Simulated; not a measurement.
## Run report: MoS₂, geometry relaxation (part 1 of 2)

System: MoS₂ (R-3m, 3 atoms in the cell).
Method: DFT LDA, scalar-relativistic, plane waves, PAW, spin-polarised.

The structure derives from an entry of the Crystallography Open Database. It belongs to a series of runs on one base structure; here: volume 16.547 Å³/atom.

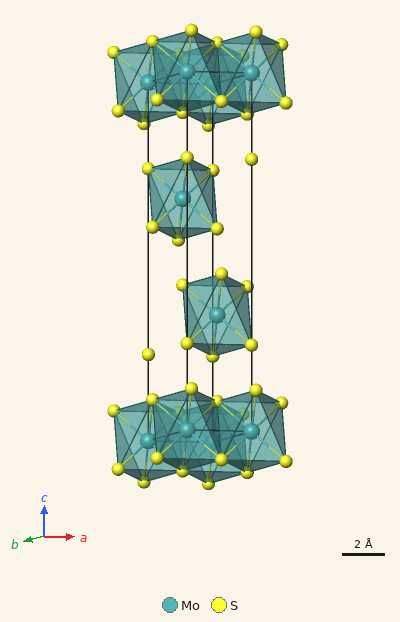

The input geometry (polyhedral view of the cell 3 times as large as that of the calculation, set on its symmetry axes, seen at an oblique angle; polyhedra are completed across the faces of the cell). An atom can appear more than once, as a periodic image.

### Results in brief

```csv
quantity,value
outcome,converged
space group (tolerance 0.01 Å),R-3m (166)
electrons treated,26
free energy,−6584.0806 eV
Fermi energy,12.081 eV
gap on the k-point mesh,none (metallic)
net moment of the cell,0.00 μB
integrated absolute moment,0.00 μB
pressure,−0.58 GPa
final volume,49.64 Å³
largest force (length of the vector) at the end,0.014 eV/Å
final cell,"a = 6.214 Å, b = 6.214 Å, c = 6.214 Å, α = 28.93°, β = 28.93°, γ = 28.93°"
hardware,"4 threads of Arm Neoverse V2, 24 GiB of memory available, shared host"
wall time,7 s (CPU time 26 s)
peak memory,0.42 GiB
```

### Remarks

The program warns: some starting moments were not kept.

### Input file
```yaml
crystal:
  lattice:
    - [1.560870478, 0.9011689907, 5.8819237217]
    - [-1.560870478, 0.9011689907, 5.8819237217]
    - [0.0, -1.8023379812, 5.8819237218]
  atoms:
    - { symbol: Mo, position: [0.0, 0.0, 0.0], spin: 0.05 }
    - { symbol: S, position: [0.759201155, 0.759201155, 0.759201155] }
    - { symbol: S, position: [0.240798845, 0.240798845, 0.240798845] }
basis:
  ecutwfc: 420
  ecutrho_ratio: 4
kpoints:
  mp_grid: { grid: [8, 8, 8] }
hamiltonian:
  xc: lda
scf:
  occupations: { method: gaussian, width: 0.05 }
output:
  forces: true
  stress: true
  eigenvalues: true
  populations: true
magnetization:
  spin_polarized: true
relax:
  f_tol: 0.04
  max_steps: 40
  cell: { stress_tol: 0.4, fix: [volume] }
```

Launched with:
```bash
dft run input.yaml --threads 4 --pin off --max-ram 8192MiB --backend cpu --events-out ev --progress --plain --runs-dir out
```

### What the program printed
```
basis.fft_grid_basis auto: the FFT boxes are laid along the combinations [[1, 0, -1], [0, 1, -1], [0, 0, 1]] of the cell's own vectors, 3.122, 3.122 and 6.152 Å long. The dense box has 24×24×45 points. Along the cell's own vectors, as sized, it would have 45×45×45, 3.52 times as many. Of the 12 symmetry operations that the crystal satisfies within crystal.symmetry.tolerance (time reversal apart; of a slab, those that keep its plane) the dense box along the cell's own vectors carries 12, and the one as laid loses 8 of those. basis.fft_grid_basis: typed keeps the cell's own vectors: state it where this run's energies or levels are differenced outside the engine with another run's, or held beside a run that keeps those vectors.
Engine: dft, aarch64-unknown-linux-gnu
Pseudopotentials: kind: paw
Pseudopotential: Mo, paw, valence charge 14, recommended cutoff 420 eV (normal), Mo.paw
Pseudopotential: S, paw, valence charge 6, recommended cutoff 420 eV (normal), S.paw
Functional definition: SPW92
  exchange = slater_x
  correlation = pw_c
Crystal: 3 atoms, lattice volume = 49.641 Å³
Basis set: ecut = 420 eV, 973 PW (Γ), FFT grids on a1−a3, a2−a3, a3
Bands: 18, of which v1, the nominal top of the filled ones, is band 13 counted from 1 (12 counted from 0)
Symmetry: 12 space group operations
Space group: R-3m (ITA 166), of the structure as read, at distance tolerance 3.7e-5 Å
Magnetic group: BNS 166.97 (UNI 1327), of the structure as read, at distance tolerance 3.7e-5 Å
k-points: 65 of 512
Non-local potential: Mo, projectors of the file, l = 0: 3, l = 1: 2, l = 2: 2, l = 3: 1
Non-local potential: S, projectors of the file, l = 0: 2, l = 1: 2, l = 2: 2
PAW form: soft (Blöchl's): semilocal exchange-correlation on the pseudo side does not see the compensation charge
PAW frozen core: Mo, regenerated for the run's functional, and the local potential with it (the file was generated under x = pbe(κ = 0.804, μ = 0.2195149727645171), c = pbe(β = 0.06672455060314922))
PAW frozen core: S, regenerated for the run's functional, and the local potential with it (the file was generated under x = pbe(κ = 0.804, μ = 0.2195149727645171), c = pbe(β = 0.06672455060314922))
PAW one-centre angular grid: Mo, 590 points (default); XC on 64 Gauss nodes
PAW one-centre angular grid: S, 110 points (default); XC on 64 Gauss nodes
Initial density: superposition of atomic densities (chi_scale 0.1, normalization cell)
Starting moments: Σ|m| = 0.05 μB on 1 of 3 sites
Initial wavefunctions: pseudopotential atomic-orbital guess
Functional: x = slater, c = lda
SCF iter   1: F=—  HF=-6585.337698 eV  |F-HF|=—  |Δ(HF+E_count)|=         —  Δρ=3.82e-2 (↑3.82e-2 ↓3.76e-2)  dr2=3.99e0  dr2_m=9.53e-5  M=0.029 μB ∫|m|=0.032 μB  β_m=0.30  ethr=3.10e-3  ⟨swp⟩=5.7  Hψ=12446  notcnv=0
Mixer restart at iter 1: flushing history
preconditioner: auto → Kerker (q_TF=auto, 2.450 Å⁻¹)  [metal: Δε(μ)=0.006 eV  Ē_g=9.303 eV  σ=0.050 eV  W_gap=0.07  n_scr=16 (ndim 8)  ℏωp=22.4 eV  f_vac=0.000  D(μ)=1.96/eV (n_scr^D=16)]
spin=Collinear: Kerker preconditioning applied to the charge; magnetization (m = ρ↑ − ρ↓) channel mixes plain (no charge-response kernel on spin).
SCF iter   2: F=—  HF=-6584.587801 eV  |F-HF|=—  |Δ(HF+E_count)|=   7.50e-1  Δρ=2.49e-2 (↑2.49e-2 ↓2.45e-2)  dr2=1.55e0  dr2_m=5.89e-5  M=0.026 μB ∫|m|=0.029 μB  β_m=0.55  ethr=3.10e-3  ⟨swp⟩=2.6  Hψ=5054  notcnv=0  defer=100
SCF iter   3: F=—  HF=-6584.007290 eV  |F-HF|=—  |Δ(HF+E_count)|=   5.81e-1  Δρ=5.93e-3 (↑5.76e-3 ↓5.93e-3)  dr2=1.27e-1  dr2_m=3.88e-5  M=0.011 μB ∫|m|=0.018 μB  β_m=0.77  ethr=3.10e-3  ⟨swp⟩=2.1  Hψ=4377  notcnv=0  defer=100
SCF iter   4: F=—  HF=-6584.046981 eV  |F-HF|=—  |Δ(HF+E_count)|=         —  Δρ=2.00e-3 (↑2.00e-3 ↓1.85e-3)  dr2=2.11e-2  dr2_m=3.24e-5  M=0.001 μB ∫|m|=0.003 μB  β_m=0.77  ethr=4.87e-4  ⟨swp⟩=2.9  Hψ=5248  notcnv=0  defer=107
Mixer restart at iter 4: flushing history
SCF iter   5: F=—  HF=-6584.042877 eV  |F-HF|=—  |Δ(HF+E_count)|=   4.10e-3  Δρ=9.47e-4 (↑9.47e-4 ↓9.42e-4)  dr2=7.03e-3  dr2_m=3.78e-6  M=0.000 μB ∫|m|=0.001 μB  β_m=0.89  ethr=8.10e-5  ⟨swp⟩=2.0  Hψ=3244  notcnv=0  defer=107
SCF iter   6: F=—  HF=-6584.041300 eV  |F-HF|=—  |Δ(HF+E_count)|=   1.58e-3  Δρ=3.52e-4 (↑3.51e-4 ↓3.52e-4)  dr2=4.69e-4  dr2_m=2.23e-9  M=-0.000 μB ∫|m|=0.000 μB  β_m=0.85  ethr=2.70e-5  ⟨swp⟩=2.3  Hψ=3010  notcnv=0  defer=107
SCF iter   7: F=—  HF=-6584.041332 eV  |F-HF|=—  |Δ(HF+E_count)|=   3.17e-5  Δρ=1.27e-4 (↑1.18e-4 ↓1.27e-4)  dr2=4.12e-5  dr2_m=5.45e-8  M=-0.000 μB ∫|m|=0.000 μB  β_m=0.93  ethr=1.80e-6  ⟨swp⟩=2.1  Hψ=3298  notcnv=0  defer=107
SCF iter   8: F=—  HF=-6584.041335 eV  |F-HF|=—  |Δ(HF+E_count)|=   3.02e-6  Δρ=3.99e-5 (↑3.92e-5 ↓3.99e-5)  dr2=5.69e-6  dr2_m=3.04e-10  M=0.000 μB ∫|m|=0.000 μB  β_m=0.96  ethr=1.58e-7  ⟨swp⟩=2.0  Hψ=3470  notcnv=0  defer=107
SCF iter   9: F=—  HF=-6584.041338 eV  |F-HF|=—  |Δ(HF+E_count)|=   2.92e-6  Δρ=1.38e-5 (↑1.38e-5 ↓1.36e-5)  dr2=8.07e-7  dr2_m=9.54e-12  M=0.000 μB ∫|m|=0.000 μB  β_m=0.98  ethr=2.19e-8  ⟨swp⟩=2.5  Hψ=3097  notcnv=0  defer=107
SCF iter  10: F=—  HF=-6584.041338 eV  |F-HF|=—  |Δ(HF+E_count)|=   7.25e-8  Δρ=1.54e-6 (↑1.54e-6 ↓1.54e-6)  dr2=7.25e-9  dr2_m=3.73e-13  M=0.000 μB ∫|m|=0.000 μB  β_m=0.99  ethr=3.10e-9  ⟨swp⟩=2.4  Hψ=3353  notcnv=0  defer=107
SCF iter  11: F=-6584.041338 eV  HF=-6584.041338 eV  |F-HF|=4.76e-9  |Δ(HF+E_count)|=   1.43e-9  Δρ=9.35e-7 (↑9.35e-7 ↓9.25e-7)  dr2=5.12e-9  dr2_m=1.64e-14  M=0.000 μB ∫|m|=0.000 μB  ethr=2.79e-11  ⟨swp⟩=6.2  Hψ=8598  notcnv=0
WARN: the starting moments were not kept: the SCF closed with an absolute magnetisation of 1.7e-7 μB, where they sum to 0.05 μB in size (1 site). That is at most 0.1 of that sum. Measured as dr2_m measures the in/out step, that magnetisation stands 4.9e-15 eV from none, at or under the dr2_threshold of 1.0e-7 eV: it is no larger than a step whose dr2_m would equal this threshold. The system may hold no moment; this SCF shows only that its start led to no more than that. To try another start: raise the starting moments (crystal.atoms[].spin, magnetization.per_species, magnetization.initial_magnetization, or on a non-collinear deck that types none of these the spinor_matrix: blocks that start its atoms; where the total moment is fixed, keep their sum and leave initial_magnetization as it is; typed ones take the place of any that the run laid by itself, positive ones on a crystal's lanthanoids without a Hubbard term where scf.initial_density.shell_occupations: [] is typed) or, if the notice of its spin-set hold's release reads "site moments contracting" or "site moments show no strong build", lengthen the hold (scf.mixing.spin_hold: { on: { confirm: 4 } }). Each may lead to a state that holds a moment. A second SCF, from the converged charge density, with the starting moments and any scf.initial_density.shell_occupations laid on it anew, would have followed, and was not run: the deck does not ask for one (magnetization.retry_lost_moments is false, the default). To let it run, set magnetization.retry_lost_moments: true and run the deck again, where that key's refused combinations let it; where memory then withholds it, that run's warning says so.
SCF 1 converged in 11 iterations: F = -6584.041338 eV  dr2 = 5.12e-9
  greatest PAW one-centre occupation: 0.999 electrons in one spin orbital (limit 2), on the Mo atom at site 0 (counted from 0), in its partial waves of l = 0
relax step   1: F+E_penalty+E_count = -6584.04133818 eV  Δ(F+E_penalty+E_count) = +0.000e0 eV  max|allowed force component| = 7.695e-1 eV/Å  Δτ_max = 0.0000 Å  P = -5.489 GPa  Ω = 49.641 Å³  fix = [volume]  reactions: volume -5.489 GPa  (11 SCF iters, dr2 threshold 1.00e-7 eV, accepted)
Basis set: ecut = 420 eV, 967 PW (Γ), FFT grids on a1−a3, a2−a3, a3
Initial density: handed on by an earlier stage of this run
Starting moments: Σ|m| = 0.05 μB on 1 of 3 sites; this step starts from the density that it was given
Initial wavefunctions: those handed on with the density
iter 1 solved again at ethr=3.20e-5 eV; its pass at ethr=3.10e-3 eV (dr2=8.32e-3 eV) is discarded
SCF iter   1: F=—  HF=-6584.071343 eV  |F-HF|=—  |Δ(HF+E_count)|=         —  Δρ=2.29e-3 (↑2.29e-3 ↓2.28e-3)  dr2=9.91e-3  dr2_m=1.66e-7  M=0.000 μB ∫|m|=0.000 μB  β_m=0.30  ethr=3.20e-5  ⟨swp⟩=1.8  Hψ=14712  notcnv=0
preconditioner: auto → Kerker (q_TF=auto, 2.450 Å⁻¹)  [metal: Δε(μ)=0.052 eV  Ē_g=9.116 eV  σ=0.050 eV  W_gap=0.47  n_scr=16 (ndim 8)  ℏωp=22.4 eV  f_vac=0.002  D(μ)=1.74/eV (n_scr^D=16)]
spin=Collinear: Kerker preconditioning applied to the charge; magnetization (m = ρ↑ − ρ↓) channel mixes plain (no charge-response kernel on spin).
SCF iter   2: F=—  HF=-6584.073855 eV  |F-HF|=—  |Δ(HF+E_count)|=   2.51e-3  Δρ=1.81e-3 (↑1.81e-3 ↓1.80e-3)  dr2=8.44e-3  dr2_m=9.34e-8  M=0.000 μB ∫|m|=0.000 μB  β_m=0.47  ethr=3.20e-5  ⟨swp⟩=1.0  Hψ=2340  notcnv=0
preconditioner: auto → none  [insulator: Δε(μ)=0.062 eV  Ē_g=9.110 eV  σ=0.050 eV  W_gap=0.53  n_scr=16 (ndim 8)  ℏωp=22.4 eV  f_vac=0.002  D(μ)=1.72/eV (n_scr^D=16)  ε∞_Penn≈7.0]
SCF iter   3: F=—  HF=-6584.078616 eV  |F-HF|=—  |Δ(HF+E_count)|=   4.76e-3  Δρ=1.58e-3 (↑1.58e-3 ↓1.58e-3)  dr2=1.49e-2  dr2_m=1.60e-8  M=0.000 μB ∫|m|=0.000 μB  β_m=0.43  ethr=3.20e-5  ⟨swp⟩=2.3  Hψ=4438  notcnv=0
SCF iter   4: F=—  HF=-6584.075913 eV  |F-HF|=—  |Δ(HF+E_count)|=   2.70e-3  Δρ=2.19e-4 (↑2.19e-4 ↓2.19e-4)  dr2=7.71e-5  dr2_m=2.96e-10  M=0.000 μB ∫|m|=0.000 μB  β_m=0.53  ethr=3.20e-5  ⟨swp⟩=2.0  Hψ=2814  notcnv=0
SCF iter   5: F=—  HF=-6584.075991 eV  |F-HF|=—  |Δ(HF+E_count)|=   7.86e-5  Δρ=1.08e-4 (↑1.08e-4 ↓1.08e-4)  dr2=5.13e-5  dr2_m=6.98e-11  M=0.000 μB ∫|m|=0.000 μB  β_m=0.60  ethr=2.97e-7  ⟨swp⟩=2.1  Hψ=3854  notcnv=0
SCF iter   6: F=—  HF=-6584.076047 eV  |F-HF|=—  |Δ(HF+E_count)|=   5.55e-5  Δρ=2.95e-5 (↑2.95e-5 ↓2.94e-5)  dr2=3.05e-6  dr2_m=4.37e-12  M=0.000 μB ∫|m|=0.000 μB  β_m=0.67  ethr=1.97e-7  ⟨swp⟩=2.0  Hψ=2978  notcnv=0
SCF iter   7: F=—  HF=-6584.076052 eV  |F-HF|=—  |Δ(HF+E_count)|=   5.24e-6  Δρ=9.25e-6 (↑9.25e-6 ↓9.23e-6)  dr2=4.03e-7  dr2_m=1.80e-13  M=0.000 μB ∫|m|=0.000 μB  β_m=0.71  ethr=1.17e-8  ⟨swp⟩=2.5  Hψ=3637  notcnv=0
SCF iter   8: F=—  HF=-6584.076052 eV  |F-HF|=—  |Δ(HF+E_count)|=   2.07e-7  Δρ=2.50e-6 (↑2.50e-6 ↓2.49e-6)  dr2=2.96e-8  dr2_m=2.36e-14  M=0.000 μB ∫|m|=0.000 μB  β_m=0.79  ethr=1.55e-9  ⟨swp⟩=2.2  Hψ=2974  notcnv=0
SCF iter   9: F=-6584.076052 eV  HF=-6584.076052 eV  |F-HF|=3.42e-9  |Δ(HF+E_count)|=   1.39e-8  Δρ=8.13e-7 (↑8.13e-7 ↓8.13e-7)  dr2=3.67e-9  dr2_m=1.72e-15  M=-0.000 μB ∫|m|=0.000 μB  ethr=1.14e-10  ⟨swp⟩=2.0  Hψ=6723  notcnv=0
the starting moments were not kept: the SCF closed with an absolute magnetisation of 2.5e-8 μB, where they sum to 0.05 μB in size (1 site). That is at most 0.1 of that sum. Measured as dr2_m measures the in/out step, that magnetisation stands 1.0e-16 eV from none, at or under the dr2_threshold of 3.0e-7 eV: it is no larger than a step whose dr2_m would equal this threshold.
SCF 2 converged in 9 iterations: F = -6584.076052 eV  dr2 = 3.67e-9
relax step   2: F+E_penalty+E_count = -6584.07605234 eV  Δ(F+E_penalty+E_count) = -3.471e-2 eV  max|allowed force component| = 2.694e-1 eV/Å  Δτ_max = 0.0730 Å  P = +1.385 GPa  Ω = 49.641 Å³  energy of the carried Pulay correction = -7.559e-19 eV  fix = [volume]  reactions: volume +1.385 GPa  (9 SCF iters, dr2 threshold 3.00e-7 eV, accepted)
Basis set: ecut = 420 eV, 979 PW (Γ), FFT grids on a1−a3, a2−a3, a3
iter 1 solved again at ethr=3.00e-6 eV; its pass at ethr=3.10e-3 eV (dr2=7.81e-4 eV) is discarded
```
